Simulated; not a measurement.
# RbScS2: converging an optical spectrum

Which mesh, basis and number of bands does the spectrum of RbScS2 need?

Calculated with an electronic-structure code; DFT, PBE, plane-wave PAW, default files, scalar-relativistic, independent-particle optical response without local fields.

## Step 1: The starting structure

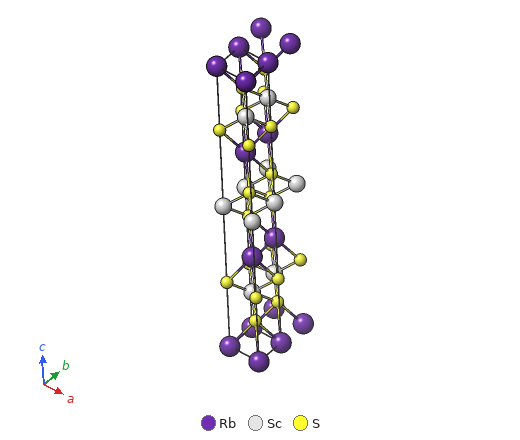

The cell as given, from a free direction (rubidium purple, scandium white, sulfur yellow). 1×2×1 cells are drawn. This picture shows the conventional cell, with its axes. Bonds to atoms that aren't drawn are left out. Some periodic images of atoms are drawn too.

## Step 2: Ground state and bands

The self-consistent density comes first; it also tells whether there is a gap, which decides the occupations and the need for a Drude term.

input.yaml

```yaml
crystal:
  lattice:
    - [1.91495, 1.105596898, 7.552]
    - [-1.91495, 1.105596898, 7.552]
    - [0.0, -2.211193796, 7.552]
  atoms:
    - { symbol: Rb, position: [0.0, 0.0, 0.0] }
    - { symbol: Sc, position: [0.5, 0.5, 0.5] }
    - { symbol: S, position: [0.77189, 0.77189, 0.77189] }
    - { symbol: S, position: [0.22811, 0.22811, 0.22811] }
kpoints:
  mp_grid: { grid: [7, 7, 7] }
  band_path:
    path:
      - [[0.0, 0.0, 0.0], [0.5, 0.0, 0.0], [0.5, 0.1809549, -0.1809549]]
      - [[0.8190451, 0.5, 0.1809549], [0.5, 0.5, 0.5], [0.0, 0.0, 0.0], [0.34047745, 0.0, -0.34047745]]
      - [[0.65952255, 0.34047745, 0.0], [0.5, 0.5, 0.0], [0.65952255, 0.65952255, 0.1809549], [0.5, 0.5, 0.5]]
      - [[0.5, 0.0, 0.0], [0.8190451, 0.34047745, 0.34047745]]
    npoints: 5
scf:
  occupations: { method: fermi_dirac, width: 0.05 }
  n_extra_bands: 8
hamiltonian:
  xc: pbe
  pseudopotentials: { kind: paw }
output:
  forces: true
  stress: true
  populations: true
  write_bands: true
```

The run is started by

```console
$ dft run input.yaml --threads 4 --pin off --max-ram 8192MiB --backend cpu --events-out ev --progress --plain --runs-dir out
```

Output:

```text
[...]
Crystal: 4 atoms, lattice volume = 95.933 Å³
Basis set: ecut = 420 eV, 1885 PW (Γ), FFT grids on a1−a3, a2−a3, a3, exchange–correlation on 54×54×108 points (8 copies of the dense FFT grid, shifted against one another)
Bands: 24, of which v1, the nominal top of the filled ones, is band 16 counted from 1 (15 counted from 0)
[...]
Space group: R-3m (ITA 166), of the structure as read, at distance tolerance 4.6e-5 Å
k-points: 44 of 343
[...]
preconditioner: auto → Resta (q_TF=auto, 2.272 Å⁻¹)  ε∞=4.0  [insulator: Δε(μ)=1.758 eV  Ē_g=10.271 eV  σ=0.050 eV  W_gap=1.00  n_scr=22 (ndim 8)  ℏωp=17.8 eV  f_vac=0.015  D(μ)=0.00/eV (n_scr^D=0)  ε∞_Penn≈4.0]
[...]
SCF 1 converged in 6 iterations: F = -7214.183721 eV  dr2 = 8.38e-9
[...]
SCF converged after 6 iterations
Free energy (F): -7214.183721 eV
[...]
Fermi energy:    7.338664 eV
[...]
```

It took 1.9 s on 4 threads of Arm Neoverse V2, shared host; peak memory 0.51 GiB.

There is a gap, 1.73 eV on the path, so no carriers' term is needed. The cell is left with a pressure of 1.4 GPa and forces up to 0.02 eV/Å, as it stands unrelaxed at this level.

## Step 3: Spectrum

With the density converged, the vertical transitions are summed over the zone.

input.yaml, the sections that differ from step 2:

```yaml
kpoints:
  mp_grid: { grid: [7, 7, 7] }
scf:
  occupations: { method: fixed }
output:
  optics:
    e_range: [0, 15]
    de: 0.05
    sigma: 0.15
    nscf_kmesh: { grid: [10, 10, 10] }
    bands: { spectra_wanted_up_to: 15 }
# crystal, hamiltonian: as in step 2
```

Output:

```text
[...]
Crystal: 4 atoms, lattice volume = 95.933 Å³
Basis set: ecut = 420 eV, 1885 PW (Γ), FFT grids on a1−a3, a2−a3, a3
Bands: 20, of which v1, the nominal top of the filled ones, is band 16 counted from 1 (15 counted from 0)
[...]
k-points: 44 of 343
[...]
SCF 1 converged in 8 iterations: F = -7214.183773 eV  dr2 = 5.32e-12
[...]
SCF converged after 8 iterations
Free energy (F): -7214.183773 eV
[...]
Fermi energy:    6.461890 eV
[...]
(head of the table of spectra)
# eps_inf(xx yy zz) = 6.670314 6.670314 5.785706
# eps_inf_bands = all
# eps_inf_summed_bands(xx yy zz) = 6.649872 6.649872 5.764805
# eps_inf_completed(xx yy zz) = 6.670314 6.670314 5.785706
# k_sum = mesh_cells
# eps2_relative_error = 0.0016
# eps_inf_relative_error = 0.0038
# f_sum_n_eff(xx yy zz) = 25.070168 25.070168 25.026388 of n_electrons = 32.000000
# f_sum_n_eff_momentum_only(xx yy zz) = 27.108220 27.108220 27.085990
# n_bands = 48
# n_bands_set_by = photon_energy
# valid_up_to_ev = 19.958998
# evaluated_top_ev = 72.250000
# all_electron_strengths = true
# band_completion = completed
# lanczos_steps = 7
# wanted_up_to_ev = 15.000000
# change_inside_cells = 0.0001 (estimated)
```

The job ended after 34 s (4 threads; peak memory 1.8 GiB).

The Im ε has structure finer than the step of the table below, so its rows give means over 1 eV, whole bins alone (the curve runs from 0 to 15 eV). Peaks (eV: height): E ∥ x or y 3.0: 11.1, 4.7: 8.44, 7.5: 5.18; E ∥ z 4.8: 9.06, 7.6: 7.20.

The Im ε by photon energy; means over each step:

```csv
photon energy (eV),E ∥ x or y,E ∥ z
1,0,0
2,0.141,0.0310
3,7.66,3.40
4,4.91,3.83
5,7.31,6.90
6,5.41,4.89
7,2.93,5.15
8,3.42,5.83
9,3.07,3.05
10,2.67,2.70
11,2.23,2.32
12,2.01,1.92
13,1.67,1.36
14,1.41,1.01
```

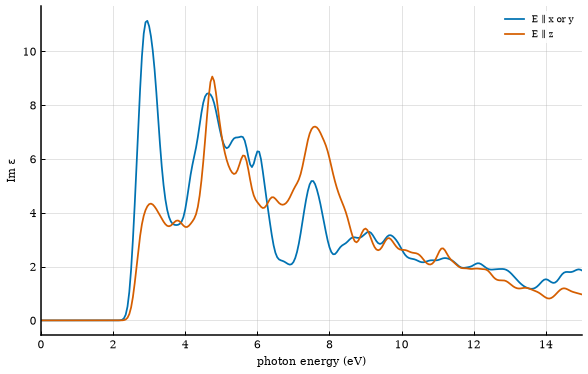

Im ε against photon energy.

## Step 4: K-mesh of the sum at mesh points

A plain sum over mesh points converges slowly, because sharp features of the joint density of states are sampled at few places.

input.yaml, as its differences from that of step 3:

```diff
@@ -22,3 +22,4 @@
     sigma: 0.15
-    nscf_kmesh: { grid: [10, 10, 10] }
+    nscf_kmesh: { grid: [4, 4, 4] }
+    kdotp_interpolation: "off"
     bands: { spectra_wanted_up_to: 15 }
```

The other runs of the series differ from it in this setting alone.

```csv
k-mesh of the sum at mesh points,"electronic dielectric constant ε∞, mean over x, y and z (by symmetry where fewer were run)",against the last (%),curve against the last (%),time,memory (GiB)
4×4×4,6.963,+9.21,28.9,3.7 s,0.47
6×6×6,6.522,+2.30,14.0,5.2 s,0.52
7×7×7,6.446,+1.11,11.0,6.5 s,0.58
10×10×10,6.383,+0.11,5.3,13 s,0.9
13×13×13,6.376,+0.01,2.8,25 s,1.4
18×18×18,6.376,+0.00,0.0,59 s,3
```

The curve's departure is the area between Im ε of a run and of the last, over the area under the last, as far as both reach. Times are for 4 threads of Arm Neoverse V2, shared host.

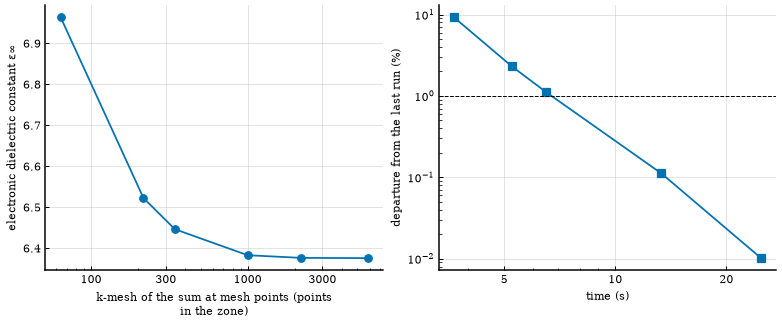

The result against the k-mesh of the sum at mesh points, and its departure from the last run against time; the dashed line marks 1 %.

The Im ε, E ∥ x or y has structure finer than the step of the table below, so its rows give means over 1 eV, whole bins alone (the curve runs from 0 to 15 eV). Peaks (eV: height): 4×4×4 2.9: 20.4, 4.5: 8.67, 5.6: 7.98, 7.2: 6.98, 8.8: 4.79; 10×10×10 2.9: 10.0, 4.8: 8.64, 7.5: 4.59; 18×18×18 3.0: 11.4, 4.6: 8.43, 7.5: 5.27.

The runs together, line E ∥ x or y. The Im ε, E ∥ x or y by photon energy; means over each step:

```csv
photon energy (eV),4×4×4,10×10×10,18×18×18
1,0,0,0
2,0.980,0.222,0.145
3,10.5,7.60,7.66
4,4.83,4.94,4.90
5,6.76,7.31,7.31
6,5.65,5.39,5.41
7,3.79,2.95,2.94
8,2.73,3.39,3.42
9,3.35,3.08,3.08
10,2.02,2.66,2.67
11,2.51,2.27,2.23
12,2.39,2.00,2.01
13,1.54,1.67,1.67
14,1.41,1.41,1.41
```

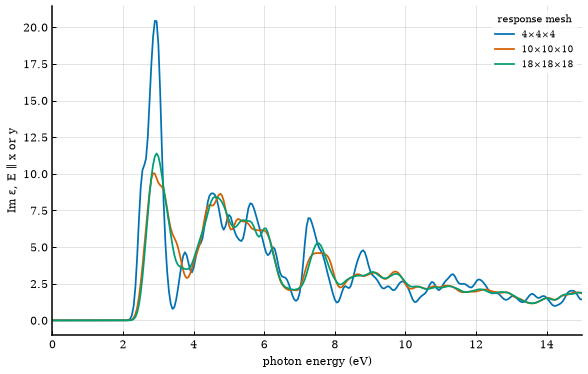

Im ε, E ∥ x or y, plotted against photon energy.

From 10×10×10 on, the result stays within 1 % of the last run, at 23 % of its time. The whole curve is within 5 % from 13×13×13 on.

## Step 5: K-mesh with k·p interpolation

Interpolation inside the mesh's cells should converge on much coarser meshes.

input.yaml, as its differences from that of step 4:

```diff
@@ -23,3 +23,2 @@
     nscf_kmesh: { grid: [4, 4, 4] }
-    kdotp_interpolation: "off"
     bands: { spectra_wanted_up_to: 15 }
```

The other runs of the series differ from it in this setting alone.

```csv
k-mesh with k·p interpolation,"electronic dielectric constant ε∞, mean over x, y and z (by symmetry where fewer were run)",against the last (%),main peak (eV),curve against the last (%),time,memory (GiB)
4×4×4,6.375,-0.01,2.94,0.1,8.9 s,0.76
6×6×6,6.375,-0.01,2.94,0.0,20 s,0.99
8×8×8,6.375,-0.00,2.94,0.0,39 s,1.3
10×10×10,6.375,-0.00,2.94,0.1,34 s,1.8
14×14×14,6.376,+0.00,2.94,0.0,75 s,3.2
```

Times are for 4 threads of Arm Neoverse V2, shared host.

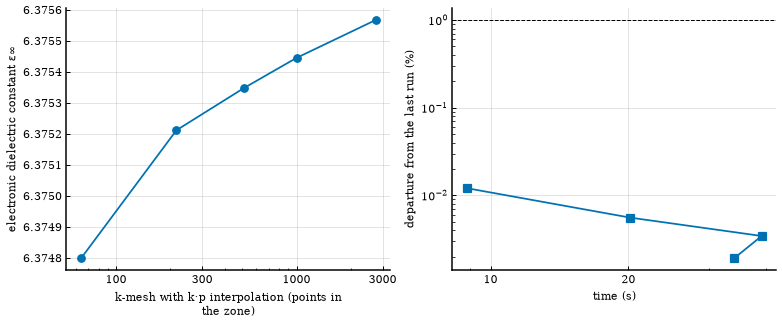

The result against the k-mesh with k·p interpolation, and its departure from the last run against time; the dashed line marks 1 %.

The Im ε, E ∥ x or y has structure finer than the step of the table below, so its rows give means over 1 eV, whole bins alone (the curve runs from 0 to 15 eV). Peaks (eV: height): 4×4×4 3.0: 11.1, 4.7: 8.44, 7.5: 5.18; 8×8×8 3.0: 11.1, 4.7: 8.45, 7.5: 5.18; 14×14×14 3.0: 11.1, 4.7: 8.45, 7.5: 5.18.

The runs together, line E ∥ x or y. Table of Im ε, E ∥ x or y by photon energy; means over each step:

```csv
photon energy (eV),4×4×4,8×8×8,14×14×14
1,0,0,0
2,0.143,0.142,0.142
3,7.65,7.66,7.66
4,4.91,4.90,4.90
5,7.31,7.31,7.31
6,5.41,5.41,5.41
7,2.93,2.94,2.94
8,3.42,3.42,3.42
9,3.07,3.07,3.07
10,2.67,2.67,2.67
11,2.23,2.23,2.23
12,2.01,2.01,2.01
13,1.67,1.67,1.67
14,1.41,1.41,1.41
```

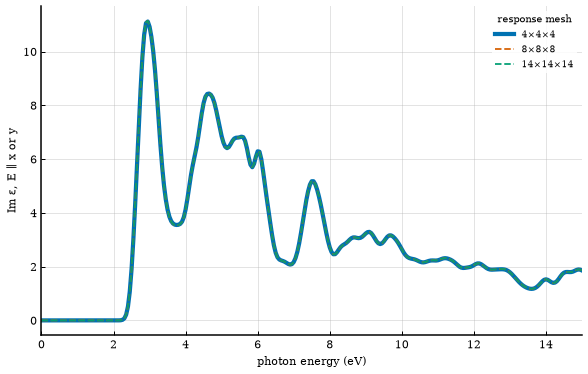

Im ε, E ∥ x or y, plotted against photon energy.

Even the cheapest run, 4×4×4, lies within 1 % of the last. The whole curve is within 5 % from 4×4×4 on.

## Step 6: Number of bands

Each empty band adds transitions at higher energy and a little to the static response.

input.yaml, as its differences from that of step 5:

```diff
@@ -22,3 +22,3 @@
     sigma: 0.15
-    nscf_kmesh: { grid: [4, 4, 4] }
-    bands: { spectra_wanted_up_to: 15 }
+    nscf_kmesh: { grid: [10, 10, 10] }
+    bands: { spectra_wanted_up_to: 6 }
```

The other runs of the series differ from it in this setting alone.

```csv
number of bands,ε∞ from the summed bands alone,against the last (%),main peak (eV),time,memory (GiB)
30 bands,6.081,-4.55,2.94,25 s,1.4
38 bands,6.324,-0.72,2.94,29 s,1.6
48 bands,6.355,-0.24,2.94,34 s,1.8
71 bands,6.365,-0.08,2.94,40 s,2
119 bands,6.37,+0.00,2.94,61 s,2.6
```

Times are for 4 threads of Arm Neoverse V2, shared host.

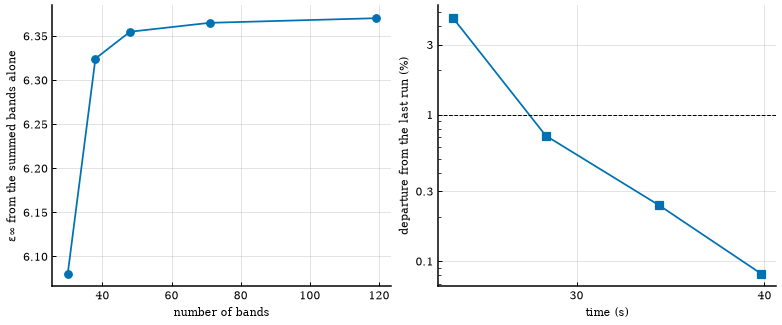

The result against the number of bands, and its departure from the last run against time; the dashed line marks 1 %.

The Im ε, E ∥ x or y has structure finer than the step of the table below, so its rows give means over 0.5 eV, whole bins alone (the curve runs from 0 to 6.25 eV). Peaks (eV: height): 30 bands 2.95: 11.1, 4.65: 8.44; 48 bands = 119 bands 2.95: 11.1, 4.65: 8.44.

The runs together, line E ∥ x or y. Table of Im ε, E ∥ x or y by photon energy; means over each step:

```csv
photon energy (eV),30 bands,48 bands = 119 bands
1.5,0,0
2.0,0.00175,0.00173
2.5,2.83,2.83
3.0,10.0,10.0
3.5,4.61,4.61
4.0,4.43,4.43
4.5,7.71,7.71
5.0,7.07,7.07
5.5,6.69,6.69
6.0,5.79,5.78
```

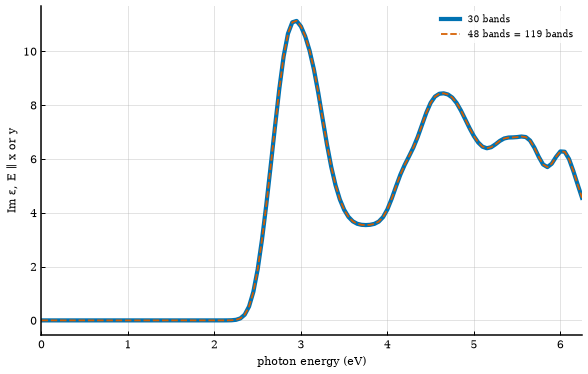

Im ε, E ∥ x or y against photon energy.

From 38 bands on, the result stays within 1 % of the last run, at 47 % of its time. With the program's estimate for the higher bands added, the runs give 6.375 to 6.376, so the estimate removes most of this error.

## Step 7: Basis size

The basis has to describe filled and empty states alike.

input.yaml, as its differences from that of step 6:

```diff
@@ -17,2 +17,4 @@
   pseudopotentials: { kind: paw }
+basis:
+  ecutwfc: 230.0
 output:
@@ -23,2 +25,2 @@
     nscf_kmesh: { grid: [10, 10, 10] }
-    bands: { spectra_wanted_up_to: 6 }
+    bands: { spectra_wanted_up_to: 15 }
```

The other runs of the series differ from it in this setting alone.

```csv
basis size,"electronic dielectric constant ε∞, mean over x, y and z (by symmetry where fewer were run)",against the last (%),main peak (eV),curve against the last (%),time,memory (GiB)
230 eV,6.338,-0.60,2.94,2.0,19 s,1.6
290 eV,6.372,-0.05,2.94,0.3,23 s,1.6
360 eV,6.375,-0.01,2.94,0.0,28 s,1.7
420 eV,6.375,-0.00,2.94,0.0,34 s,1.8
520 eV,6.375,-0.00,2.94,0.0,41 s,1.9
670 eV,6.376,+0.00,2.94,0.0,56 s,2.1
```

Times are for 4 threads of Arm Neoverse V2, shared host.

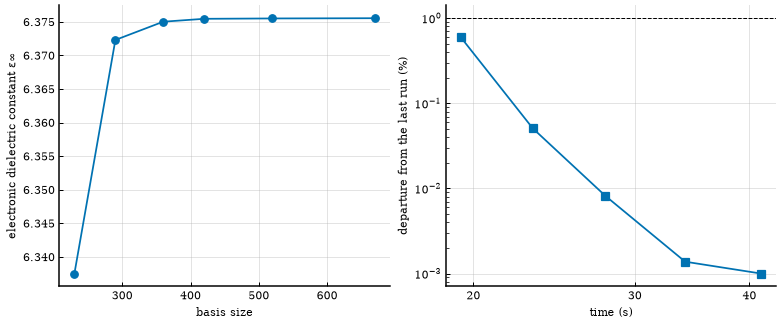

The result against the basis size, and its departure from the last run against time; the dashed line marks 1 %.

Even the cheapest run, 230 eV, lies within 1 % of the last. The whole curve is within 5 % from 230 eV on.

## Step 8: K-mesh of the static perturbation run

This series holds local fields and the functional's kernel, unlike the sums above. Perturbation theory needs no empty bands, but the field response converges with the mesh more slowly than the energy.

input.yaml, the sections that differ from step 7:

```yaml
kpoints:
  mp_grid: { grid: [4, 4, 4] }
dielectric:
  field_mesh: kpoints
# crystal, scf, hamiltonian: as in step 7
# basis: removed
# output: removed
```

The other runs of the series differ from it in this setting alone.

```csv
k-mesh of the static perturbation run,"electronic dielectric constant ε∞, mean over x, y and z (by symmetry where fewer were run)",against the last (%),time,memory (GiB)
4×4×4,5.366,-5.07,11 s,0.76
5×5×5,5.51,-2.53,18 s,0.85
7×7×7,5.623,-0.52,45 s,1.2
9×9×9,5.653,+0.00,91 s,1.9
```

Times are for 4 threads of Arm Neoverse V2, shared host.

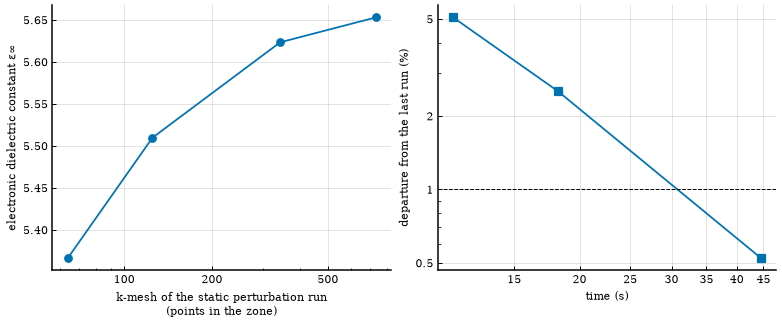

The result against the k-mesh of the static perturbation run, and its departure from the last run against time; the dashed line marks 1 %.

From 7×7×7 on, the result stays within 1 % of the last run, at 49 % of its time.

## Step 9: Outcome

| Property | Result |
| --- | --- |
| k-mesh of the sum at mesh points | 10×10×10 (6.383, 13 s) |
| k-mesh with k·p interpolation | 4×4×4 (6.375, 8.9 s) |
| number of bands | 38 bands (6.324, 29 s) |
| basis size | 230 eV (6.338, 19 s) |
| k-mesh of the static perturbation run | 7×7×7 (5.623, 45 s) |

Settings that hold the static response within 1 %: k-mesh of the sum at mesh points: 10×10×10; k-mesh of the static perturbation run: 7×7×7; number of bands (summed bands alone): 38 bands; basis size: 230 eV; k-mesh with k·p interpolation: 4×4×4. The static response is most sensitive to the k-mesh of the sum at mesh points, where the cheapest run is off by 9.2 %. For the whole curve within 5 %: k-mesh of the sum at mesh points: 13×13×13; k-mesh with k·p interpolation: 4×4×4; basis size: 230 eV. Converging each setting alone doesn't prove that they hold together. Convergence concerns the numerics only. In the base spectrum excitons and phonon-assisted transitions are missing, and so are local fields; PBE gaps are as a rule too small, which pulls the onset down and ε∞ up. In the base run ε includes the program's bounded estimate of what the bands above those summed add.

[Logs are printed without paths, hosts, clocks, repeated set-up lines and the standing remarks that a program may print on its own settings, such as how far it seeks lower states.]

[Hosts, paths, dates, database ids (printed as entryN), source tags and the programs' standing remarks are cut or masked in the printed files.]
